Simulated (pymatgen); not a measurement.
# Mn₃CGe: powder lines when the lattice is scaled

Mn₃CGe in the cubic space group Pm3̄m, with a = 3.793 Å (computed by DFT). Kinematic patterns for Cu Kα₁ radiation (1.5406 Å), computed for this cell and for copies with all axes scaled by −1.0 % and +1.0 %.

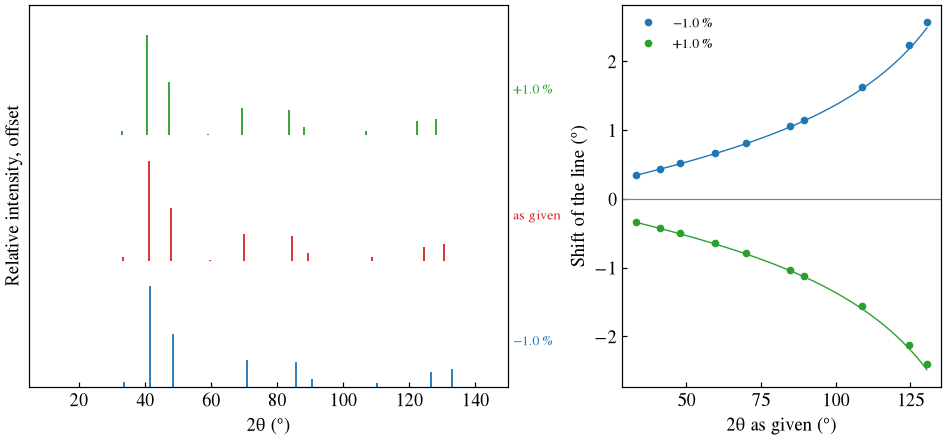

When every axis shrinks by 1.0 %, (110) at 33.38° moves by 0.35° and (420) at 130.49° by 2.57°. Differentiating Bragg's law gives Δ(2θ) = −2 tan θ · Δd/d (the curves on the right), so the same strain shifts lines at high angles most. That's why lattice constants are best taken from them. The run says nothing on whether this crystal structure is the stable one.

Measured cost of the runs behind these results (pymatgen, X-ray powder pattern, Mn3GeC): 3 runs, 2.4 to 2.6 s each, on 1 thread of Intel Xeon 6975P-C (Granite Rapids), shared host.
